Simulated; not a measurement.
# C₃H₆O: one molecule under many settings, part 2 of 2

Gaussian basis; the settings change from run to run. Earlier steps stand in the parts before.

### Step 9. BLYP/cc-pVDZ

This run has coordinates scaled by 1.25, D4 dispersion, high accuracy.

in.yaml

```yaml
crystal:
  periodic: [false, false, false]
  atoms:
    - {symbol: C, position_ang: [-1.357497, 1.176598, 0.709109]}
    - {symbol: C, position_ang: [0.187859, 0.613518, 0.507689]}
    - {symbol: C, position_ang: [0.605378, -1.093593, -0.116889]}
    - {symbol: O, position_ang: [1.619900, -1.043298, -1.565403]}
    - {symbol: H, position_ang: [-2.432741, 0.393298, 0.437284]}
    - {symbol: H, position_ang: [-1.609136, 2.428759, 1.161386]}
    - {symbol: H, position_ang: [1.250295, 1.418852, 0.776684]}
    - {symbol: H, position_ang: [-0.548083, -1.806426, -0.334678]}
    - {symbol: H, position_ang: [1.339094, -1.773592, 0.815451]}
    - {symbol: H, position_ang: [1.048805, -0.378240, -2.387011]}
basis:
  gaussian: {orbitals: cc-pVDZ}
hamiltonian: {xc: {name: BLYP}, dispersion: d4}
accuracy: high
output: {forces: true}
```

Run with:

```
$ dft run in.yaml --threads 4 --pin off --events-out ev --progress --plain --max-ram 10444MiB
```

Standard output:

```text
Functional definition: BLYP
  name "BLYP"
  cite "Becke, Phys. Rev. A 38, 3098 (1988) doi:10.1103/PhysRevA.38.3098"
  cite "Lee, Yang & Parr, Phys. Rev. B 37, 785 (1988) doi:10.1103/PhysRevB.37.785"
  parameter beta = 0.0042
  parameter a = 0.04918
  parameter b = 0.132
  parameter c = 0.2533
  parameter d = 0.349
  exchange = b88_x(beta = beta)
  correlation = lyp_c(a = a, b = b, c = c, d = d)
2031 factors; integrals over basis functions are off by at most 9.4e-9 eV
mean field evaluation 1: about -5238.7576 eV, gradient 5.2e1 eV
mean field evaluation 2: about -5175.2892 eV, gradient 1.5e2 eV
mean field evaluation 4: about -5244.4662 eV, gradient 1.4e1 eV
mean field evaluation 8: about -5245.0484 eV, gradient 6.2e-1 eV
mean field evaluation 16: about -5245.0481 eV, gradient 2.7e-4 eV
mean field -5245.04810409 eV, -192.7519626039 hartree, gradient 2.1e-8 eV, S^2 0.000000; 0 other end points of the search recorded, 0 dependent functions left out
the calculation of the forces begins
reference -5245.04816915 eV, -192.7519649949 hartree; 16, 16 occupied and 70, 70 virtual orbitals, 2031 factors
Total energy: -5245.34417300 eV, -192.7628429356 hartree
Atom 0 at    -1.357497     1.176598     0.709109 Å, force     2.988801    -1.288712    -0.486195 eV/Å
Atom 1 at     0.187859     0.613518     0.507689 Å, force    -2.881248     1.302572     0.346781 eV/Å
Atom 2 at     0.605378    -1.093593    -0.116889 Å, force    -0.408790    -0.089232     0.193181 eV/Å
Atom 3 at     1.619900    -1.043298    -1.565403 Å, force    -3.926756     2.197214     0.232537 eV/Å
Atom 4 at    -2.432741     0.393298     0.437284 Å, force     3.404902     2.333506     0.810545 eV/Å
Atom 5 at    -1.609136     2.428759     1.161386 Å, force     0.931197    -3.866194    -1.373743 eV/Å
Atom 6 at     1.250295     1.418852     0.776684 Å, force    -3.255358    -2.414952    -0.830701 eV/Å
Atom 7 at    -0.548083    -1.806426    -0.334678 Å, force     3.296644     2.179397     0.495966 eV/Å
Atom 8 at     1.339094    -1.773592     0.815451 Å, force    -1.940560     2.152195    -2.950314 eV/Å
Atom 9 at     1.048805    -0.378240    -2.387011 Å, force     1.791168    -2.505793     3.561943 eV/Å
Dipole moment:    -0.297137     0.145005     0.066336 e Å
```

Wall time 2 s (4 threads of Arm Neoverse V1, shared host).

Largest force 4.709 eV/Å, dipole 1.62 D.

### Step 10. PBE/def2-TZVPD

Set apart from the defaults: charge -1, multiplicity 2, the search for lower states set to off.

in.yaml

```yaml
crystal:
  periodic: [false, false, false]
  atoms:
    - {symbol: C, position_ang: [-1.085998, 0.941278, 0.567288]}
    - {symbol: C, position_ang: [0.150287, 0.490814, 0.406151]}
    - {symbol: C, position_ang: [0.484302, -0.874874, -0.093511]}
    - {symbol: O, position_ang: [1.295920, -0.834638, -1.252323]}
    - {symbol: H, position_ang: [-1.946192, 0.314639, 0.349827]}
    - {symbol: H, position_ang: [-1.287309, 1.943007, 0.929109]}
    - {symbol: H, position_ang: [1.000236, 1.135081, 0.621348]}
    - {symbol: H, position_ang: [-0.438466, -1.445141, -0.267742]}
    - {symbol: H, position_ang: [1.071276, -1.418873, 0.652361]}
    - {symbol: H, position_ang: [0.839044, -0.302592, -1.909609]}
basis:
  gaussian: {orbitals: def2-TZVPD}
total_charge: -1
magnetization: {spin_polarized: true, initial_magnetization: 1}
hamiltonian: {xc: {name: PBE}}
scf: {lower_state_search: off}
output: {forces: true}
```

The command is unchanged.

Standard output:

```text
Functional definition: PBE
  name "PBE"
  cite "Perdew, Burke & Ernzerhof, Phys. Rev. Lett. 77, 3865 (1996) doi:10.1103/PhysRevLett.77.3865"
  parent pbe
  parameter kappa = 0.804
  parameter beta = 0.06672455060314922
  exchange = pbe_x(kappa = kappa, mu = beta*pi^2/3)
  correlation = pbe_c(beta = beta)
these checks for a lower state are left out or cut short: stability, starts, cluster_reference, orbital_swaps, neighbouring_geometries, increment
1012 factors; their error is unknown
mean field evaluation 1: about -5238.9411 eV, gradient 4.4e1 eV
mean field evaluation 2: about -5155.6828 eV, gradient 1.1e2 eV
mean field evaluation 4: about -5247.4044 eV, gradient 2.1e1 eV
mean field evaluation 8: about -5249.5083 eV, gradient 5.9e-1 eV
mean field evaluation 16: about -5249.4622 eV, gradient 9.9e-3 eV
mean field evaluation 32: about -5249.4622 eV, gradient 1.5e-4 eV
a density is far from that of the atoms, so the factors are made again for it
1458 factors; integrals over basis functions are off by at most 9.4e-4 eV
mean field -5249.46207727 eV, -192.9141731265 hartree, gradient 3.8e-6 eV, S^2 0.750545; 0 other end points of the search recorded, 0 dependent functions left out
the calculation of the forces begins
reference -5249.46212356 eV, -192.9141748277 hartree; 17, 16 occupied and 188, 189 virtual orbitals, 1458 factors
Total energy: -5249.46212356 eV, -192.9141748277 hartree
Atom 0 at    -1.085998     0.941278     0.567288 Å, force    -1.425046     0.538880     0.459334 eV/Å
Atom 1 at     0.150287     0.490814     0.406151 Å, force     1.072972    -0.739418    -0.506892 eV/Å
Atom 2 at     0.484302    -0.874874    -0.093511 Å, force    -0.123894     0.622203     0.169281 eV/Å
Atom 3 at     1.295920    -0.834638    -1.252323 Å, force     0.991076    -0.910044     0.168911 eV/Å
Atom 4 at    -1.946192     0.314639     0.349827 Å, force    -0.232947    -0.064539    -0.131359 eV/Å
Atom 5 at    -1.287309     1.943007     0.929109 Å, force    -0.140313     0.302303     0.155022 eV/Å
Atom 6 at     1.000236     1.135081     0.621348 Å, force     0.240311     0.045054     0.121915 eV/Å
Atom 7 at    -0.438466    -1.445141    -0.267742 Å, force    -0.253735    -0.102803     0.097788 eV/Å
Atom 8 at     1.071276    -1.418873     0.652361 Å, force     0.322657    -0.311234     0.267462 eV/Å
Atom 9 at     0.839044    -0.302592    -1.909609 Å, force    -0.451080     0.619599    -0.801461 eV/Å
Dipole moment:    -0.376218     0.328693     0.800750 e Å
Checks for a lower state left out: stability, starts, cluster_reference, orbital_swaps, neighbouring_geometries, increment
```

Wall time 5 s (4 threads of Arm Neoverse V1, shared host).

Largest force 1.591 eV/Å, ⟨S²⟩ 0.751.

### Step 11. All runs side by side

```
              level  charge  multiplicity               geometry  functions  energy (eV)    time
      r2SCAN0/6-31G       0             1                 shaken         48    -5247.130   2.1 s
   PBE0/def2-mTZVPP       0             1  relaxed, point charge        111    -5250.783   1.2 s
PBE-QIDH/def2-TZVPD       0             1                relaxed        205    -5250.018     8 s
  LC-wPBE/6-31++G**       0             1                 shaken        112    -5251.601   1.1 s
   CCSD(T)/def2-SVP       0             1                relaxed         86    -5236.468   1.5 s
   B3LYP5/6-31++G**       1             2                 scaled        112    -5241.819   2.5 s
  LC-wPBE/6-31++G**       0             1                 shaken        112    -5250.204  0.95 s
       BLYP/cc-pVDZ       0             1                 scaled         86    -5245.344     2 s
     PBE/def2-TZVPD      -1             2                relaxed        205    -5249.462     5 s
```

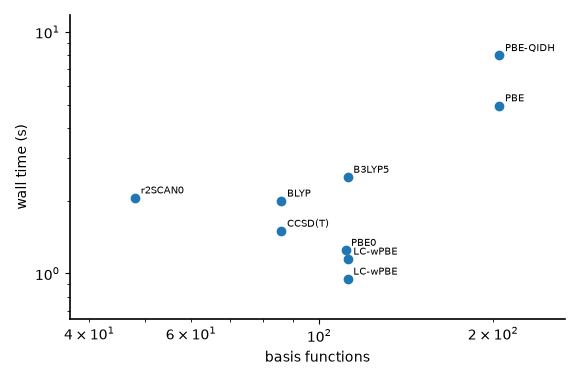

Wall time against the number of basis functions (shared host).

### Step 12. Results

The summary covers parts 1 to 2.

| quantity | value |
| --- | --- |
| runs | 9 |
| quickest | LC-wPBE/6-31++G**, 0.95 s |
| slowest | PBE-QIDH/def2-TZVPD, 8 s |
| spread of total energies, same state and geometry | 13.5 eV |

What this shows: Run time spans a factor of 8, from LC-wPBE/6-31++G** to PBE-QIDH/def2-TZVPD. The jobs differ in tasks and options as well as level. Total energies at one charge and spin differ by 14 eV between levels, so only differences within one level mean anything.
